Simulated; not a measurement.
# C4H4S: a spread of methods and bases

How do the results and run time of C4H4S respond when the settings are drawn wide?

Computed with an electronic-structure code, Gaussian basis. Level: the settings change from run to run.

## (1) The molecule

The structure was relaxed beforehand with PBE0-D4 in a triple-zeta def2 set.

SMILES `CC#CC=S`, 9 atoms, charge 0, spin multiplicity 1.

Atoms are counted from 1 here; the program's logs count them from 0.

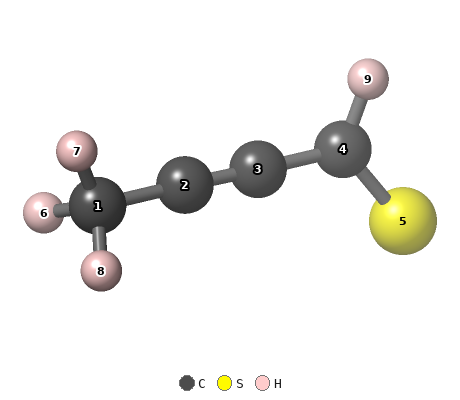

The geometry (carbon dark grey, sulfur yellow, hydrogen pink); atoms are numbered from 1 in the order of the file.

## (2) B97/STO-3G

Contents of in.yaml:

```yaml
crystal:
  periodic: [false, false, false]
  atoms:
    - {symbol: C, position_ang: [-0.137241, -1.411777, -1.168969]}
    - {symbol: C, position_ang: [-0.014865, -0.331056, -0.219230]}
    - {symbol: C, position_ang: [0.082817, 0.590040, 0.556885]}
    - {symbol: C, position_ang: [0.199109, 1.641961, 1.478157]}
    - {symbol: S, position_ang: [0.164234, 3.219816, 1.105795]}
    - {symbol: H, position_ang: [-1.159770, -1.461432, -1.554064]}
    - {symbol: H, position_ang: [0.103810, -2.374659, -0.713456]}
    - {symbol: H, position_ang: [0.528749, -1.252104, -2.021003]}
    - {symbol: H, position_ang: [0.321555, 1.332912, 2.518785]}
basis:
  gaussian: {orbitals: STO-3G}
hamiltonian: {xc: {name: B97}}
```

Started as:

```console
$ dft run in.yaml --threads 2 --pin off --events-out ev --progress --plain --max-ram 4352MiB
```

The program printed:

```text
Functional definition: B97
  name "B97"
  cite "Becke, J. Chem. Phys. 107, 8554 (1997) doi:10.1063/1.475007"
  parameter cx = 0.1943
  parameter cx0 = 0.8094
  parameter cx1 = 0.5073
  parameter cx2 = 0.7481
  parameter css0 = 0.1737
  parameter css1 = 2.3487
  parameter css2 = -2.4868
  parameter cos0 = 0.9454
  parameter cos1 = 0.7471
  parameter cos2 = -4.5961
  exchange = spin_sum(e_x_unif_s*poly(b97_u_x, cx0, cx1, cx2)) + cx*exact_x
  correlation = spin_sum(e_c_pw_same_spin*poly(b97_u_same, css0, css1, css2))
      + integral(e_c_pw_opposite_spin*poly(b97_u_opposite, cos0, cos1, cos2))
430 factors; integrals over basis functions are off by at most 2.9e-5 eV
mean field evaluation 1: about -14871.5921 eV, gradient 1.2e1 eV
mean field evaluation 2: about -14870.5351 eV, gradient 2.1e1 eV
mean field evaluation 4: about -14872.0569 eV, gradient 6.0e-1 eV
mean field evaluation 8: about -14871.9658 eV, gradient 4.3e-2 eV
mean field -14871.96584087 eV, -546.5346640716 hartree, gradient 5.3e-6 eV, S^2 0.000000; 0 other end points of the search recorded, 0 dependent functions left out
reference -14871.96585521 eV, -546.5346645983 hartree; 22, 22 occupied and 11, 11 virtual orbitals, 430 factors
Total energy: -14871.96585521 eV, -546.5346645983 hartree
```

Wall time 1.5 s (2 threads of Arm Neoverse V1, shared host).

## (3) HSE06/def2-SVPD

Set apart from the defaults: charge +1, multiplicity 2, a grid of angular degree 23.

in.yaml, as its differences from that of step 2:

```diff
@@ -13,3 +13,6 @@
 basis:
-  gaussian: {orbitals: STO-3G}
-hamiltonian: {xc: {name: B97}}
+  gaussian: {orbitals: def2-SVPD, final_grid: {core_spheres: 8, valence_spheres: 7, degree: 23}}
+total_charge: 1
+magnetization: {spin_polarized: true, initial_magnetization: 1}
+hamiltonian: {xc: {name: HSE06}}
+output: {forces: true}
```

Same command.

The program printed:

```text
Functional definition: HSE06
  name "HSE06"
  cite "Heyd, Scuseria & Ernzerhof, J. Chem. Phys. 118, 8207 (2003) doi:10.1063/1.1564060"
  cite "Krukau, Vydrov, Izmaylov & Scuseria, J. Chem. Phys. 125, 224106 (2006) doi:10.1063/1.2404663"
  cite "Heyd & Scuseria, J. Chem. Phys. 120, 7274 (2004) doi:10.1063/1.1668634"
  cite "Ernzerhof & Perdew, J. Chem. Phys. 109, 3313 (1998) doi:10.1063/1.476928"
  cite "Perdew, Burke & Ernzerhof, Phys. Rev. Lett. 77, 3865 (1996) doi:10.1103/PhysRevLett.77.3865"
  parent pbe
  parameter a = 0.25
  parameter omega = 0.11/bohr
  # The whole range is PBE's own exchange, as in plane waves. The composition of these papers is wPBEh.
  exchange = pbe_x - a*pbe_x_sr(omega) + a*exact_x_sr(omega)
  correlation = pbe_c
1207 factors; their error is unknown
150 factors; integrals over basis functions are off by at most 1.0e-6 eV
mean field evaluation 1: about -15003.7458 eV, gradient 5.4e1 eV
mean field evaluation 2: about -14903.1819 eV, gradient 1.2e2 eV
mean field evaluation 4: about -15018.1808 eV, gradient 2.5e1 eV
mean field evaluation 8: about -15021.9237 eV, gradient 1.9e-1 eV
mean field evaluation 16: about -15021.9881 eV, gradient 4.4e-3 eV
mean field -15021.98811816 eV, -552.0478810732 hartree, gradient 3.1e-5 eV, S^2 0.764333; 2 other end points of the search recorded, 0 dependent functions left out
the calculation of the forces begins
reference -15021.98819877 eV, -552.0478840356 hartree; 22, 21 occupied and 117, 118 virtual orbitals, 1207 factors
Total energy: -15021.98819877 eV, -552.0478840356 hartree
Atom 0 at    -0.137241    -1.411777    -1.168969 Å, force     0.186479     0.252092     0.506724 eV/Å
Atom 1 at    -0.014865    -0.331056    -0.219230 Å, force    -0.225735    -1.783569    -1.634686 eV/Å
Atom 2 at     0.082817     0.590040     0.556885 Å, force     0.226199     2.465411     1.829655 eV/Å
Atom 3 at     0.199109     1.641961     1.478157 Å, force    -0.125652    -1.929882    -0.999692 eV/Å
Atom 4 at     0.164234     3.219816     1.105795 Å, force    -0.009848     0.770395    -0.103215 eV/Å
Atom 5 at    -1.159770    -1.461432    -1.554064 Å, force    -0.320326     0.079468    -0.097192 eV/Å
Atom 6 at     0.103810    -2.374659    -0.713456 Å, force     0.040698    -0.203688     0.174181 eV/Å
Atom 7 at     0.528749    -1.252104    -2.021003 Å, force     0.160370     0.147038    -0.236613 eV/Å
Atom 8 at     0.321555     1.332912     2.518785 Å, force     0.067815     0.202734     0.560839 eV/Å
Dipole moment:     0.005634    -0.028325     0.099636 e Å
```

It took 6.5 s on 2 threads of Arm Neoverse V1, shared host.

Largest force 3.078 eV/Å, ⟨S²⟩ 0.764.

## (4) HF/cc-pVTZ

Options: relativity set to none, high accuracy.

in.yaml, as its differences from that of step 3:

```diff
@@ -13,6 +13,5 @@
 basis:
-  gaussian: {orbitals: def2-SVPD, final_grid: {core_spheres: 8, valence_spheres: 7, degree: 23}}
-total_charge: 1
-magnetization: {spin_polarized: true, initial_magnetization: 1}
-hamiltonian: {xc: {name: HSE06}}
+  gaussian: {orbitals: cc-pVTZ}
+hamiltonian: {xc: {name: HF}, pseudopotentials: {relativity: none}}
+accuracy: high
 output: {forces: true}
```

Launched as before.

The program printed (excerpt; [...] marks lines left out):

```text
Functional definition: HF
  name "HF"
  cite "Fock, Z. Phys. 61, 126 (1930) doi:10.1007/BF01340294"
  parent pbe
[...]
3590 factors; integrals over basis functions are off by at most 2.0e-8 eV
[...]
mean field -15002.05854522 eV, -551.3154827765 hartree, gradient 9.4e-8 eV, S^2 0.000000; 0 other end points of the search recorded, 0 dependent functions left out
[...]
reference -15002.05854522 eV, -551.3154827765 hartree; 22, 22 occupied and 188, 188 virtual orbitals, 3590 factors
Total energy: -15002.05854522 eV, -551.3154827765 hartree
Atom 0 at    -0.137241    -1.411777    -1.168969 Å, force    -0.112926    -0.755145    -0.707998 eV/Å
Atom 1 at    -0.014865    -0.331056    -0.219230 Å, force     0.249324     2.285026     1.959761 eV/Å
Atom 2 at     0.082817     0.590040     0.556885 Å, force    -0.252694    -2.366839    -2.004950 eV/Å
Atom 3 at     0.199109     1.641961     1.478157 Å, force     0.094653     0.872264     0.744722 eV/Å
Atom 4 at     0.164234     3.219816     1.105795 Å, force     0.016426    -0.523633     0.168263 eV/Å
Atom 5 at    -1.159770    -1.461432    -1.554064 Å, force     0.332965     0.034193     0.156462 eV/Å
Atom 6 at     0.103810    -2.374659    -0.713456 Å, force    -0.069169     0.330135    -0.129703 eV/Å
Atom 7 at     0.528749    -1.252104    -2.021003 Å, force    -0.200741    -0.037763     0.307103 eV/Å
Atom 8 at     0.321555     1.332912     2.518785 Å, force    -0.057836     0.161762    -0.493661 eV/Å
Dipole moment:    -0.024878    -0.743448    -0.144362 e Å
```

It took 21 s on 2 threads of Arm Neoverse V1, shared host; peak memory 1.1 GiB.

Largest force 3.112 eV/Å, dipole 3.64 D.

## (5) r2SCAN50/6-31G

This run has multiplicity 3, atoms shaken by 0.15 Å, D3(BJ) with three-body dispersion, high accuracy.

Contents of in.yaml:

```yaml
crystal:
  periodic: [false, false, false]
  atoms:
    - {symbol: C, position_ang: [-0.113177, -1.280757, -1.356110]}
    - {symbol: C, position_ang: [0.230319, -0.461541, -0.082175]}
    - {symbol: C, position_ang: [0.073437, 0.794584, 0.514675]}
    - {symbol: C, position_ang: [0.365808, 1.406848, 1.153137]}
    - {symbol: S, position_ang: [0.366360, 3.192013, 1.176712]}
    - {symbol: H, position_ang: [-1.410638, -1.714756, -1.672556]}
    - {symbol: H, position_ang: [0.073118, -2.401917, -0.752303]}
    - {symbol: H, position_ang: [0.480524, -1.156848, -1.868023]}
    - {symbol: H, position_ang: [0.338145, 1.494218, 2.527411]}
basis:
  gaussian: {orbitals: 6-31G}
magnetization: {spin_polarized: true, initial_magnetization: 2}
hamiltonian: {xc: {name: r2SCAN50}, dispersion: d3bjatm}
accuracy: high
output: {forces: true}
```

Same command.

The program printed (excerpt; [...] marks lines left out):

```text
Functional definition: r2SCAN50
  name "r2SCAN50"
  cite "Bursch, Neugebauer, Ehlert & Grimme, J. Chem. Phys. 156, 134105 (2022) doi:10.1063/5.0086040"
  cite "Furness, Kaplan, Ning, Perdew & Sun, J. Phys. Chem. Lett. 11, 8208 (2020) doi:10.1021/acs.jpclett.0c02405"
  cite "Furness, Kaplan, Ning, Perdew & Sun, J. Phys. Chem. Lett. 11, 9248 (2020) doi:10.1021/acs.jpclett.0c03077"
  parent r2scan
[...]
1413 factors; integrals over basis functions are off by at most 3.7e-9 eV
[...]
mean field -15019.75978729 eV, -551.9659914241 hartree, gradient 7.0e-8 eV, S^2 2.483852; 5 other end points of the search recorded, 0 dependent functions left out
[...]
reference -15019.75978810 eV, -551.9659914538 hartree; 23, 21 occupied and 34, 36 virtual orbitals, 1413 factors
Total energy: -15019.82914523 eV, -551.9685402814 hartree
Atom 0 at    -0.113177    -1.280757    -1.356110 Å, force   -21.586743    -8.898520    22.693701 eV/Å
Atom 1 at     0.230319    -0.461541    -0.082175 Å, force    -2.912935     2.119099    -2.612578 eV/Å
Atom 2 at     0.073437     0.794584     0.514675 Å, force   -20.128200   -57.112683   -52.425112 eV/Å
Atom 3 at     0.365808     1.406848     1.153137 Å, force    20.396778    53.199628    54.707057 eV/Å
Atom 4 at     0.366360     3.192013     1.176712 Å, force     0.781247     1.862370     0.827715 eV/Å
Atom 5 at    -1.410638    -1.714756    -1.672556 Å, force     4.303627     2.605617     0.649411 eV/Å
Atom 6 at     0.073118    -2.401917    -0.752303 Å, force    -0.009937     2.725789    -2.385452 eV/Å
Atom 7 at     0.480524    -1.156848    -1.868023 Å, force    18.769270     3.830338   -18.477678 eV/Å
Atom 8 at     0.338145     1.494218     2.527411 Å, force     0.386893    -0.331639    -2.977064 eV/Å
Dipole moment:    -0.089027    -0.557096    -0.112824 e Å
```

Wall time 32 s (2 threads of Arm Neoverse V1, shared host).

Largest force 80.096 eV/Å, dipole 2.76 D, ⟨S²⟩ 2.484. The spin excess of 0.48 shows a contaminated determinant.

## (6) PBEsol/cc-pVTZ-DK

Set apart from the defaults: charge -1, multiplicity 2, density fitting with def2-universal-jkfit, D3(BJ) dispersion.

Contents of in.yaml:

```yaml
crystal:
  periodic: [false, false, false]
  atoms:
    - {symbol: C, position_ang: [-0.137241, -1.411777, -1.168969]}
    - {symbol: C, position_ang: [-0.014865, -0.331056, -0.219230]}
    - {symbol: C, position_ang: [0.082817, 0.590040, 0.556885]}
    - {symbol: C, position_ang: [0.199109, 1.641961, 1.478157]}
    - {symbol: S, position_ang: [0.164234, 3.219816, 1.105795]}
    - {symbol: H, position_ang: [-1.159770, -1.461432, -1.554064]}
    - {symbol: H, position_ang: [0.103810, -2.374659, -0.713456]}
    - {symbol: H, position_ang: [0.528749, -1.252104, -2.021003]}
    - {symbol: H, position_ang: [0.321555, 1.332912, 2.518785]}
basis:
  gaussian: {orbitals: cc-pVTZ-DK, fitting: {mean_field: def2-universal-jkfit}}
total_charge: -1
magnetization: {spin_polarized: true, initial_magnetization: 1}
hamiltonian: {xc: {name: PBEsol}, dispersion: d3bj}
```

The command is unchanged.

The program printed:

```text
Functional definition: PBEsol
  name "PBEsol"
  cite "Perdew et al., Phys. Rev. Lett. 100, 136406 (2008) doi:10.1103/PhysRevLett.100.136406"
  cite "Perdew, Burke & Ernzerhof, Phys. Rev. Lett. 77, 3865 (1996) doi:10.1103/PhysRevLett.77.3865"
  parent pbesol
  exchange = pbesol_x
  correlation = pbesol_c
500 factors; integrals over basis functions are off by at most 9.4e-1 eV
mean field evaluation 1: about -15026.9093 eV, gradient 3.9e1 eV
mean field evaluation 2: about -15007.0918 eV, gradient 6.4e1 eV
mean field evaluation 4: about -15033.8634 eV, gradient 9.5e0 eV
mean field evaluation 8: about -15034.2852 eV, gradient 1.6e-1 eV
mean field evaluation 16: about -15034.2849 eV, gradient 8.1e-4 eV
mean field -15034.28494534 eV, -552.4997811369 hartree, gradient 1.5e-5 eV, S^2 0.753036; 1 other end points of the search recorded, 0 dependent functions left out
reference -15034.28498701 eV, -552.4997826684 hartree; 23, 22 occupied and 187, 188 virtual orbitals, 500 factors
Total energy: -15034.35771102 eV, -552.5024552262 hartree
Relativity: scalar
```

It took 5.5 s on 2 threads of Arm Neoverse V1, shared host.

⟨S²⟩ 0.753.

(Continued in part 2 of 2.)
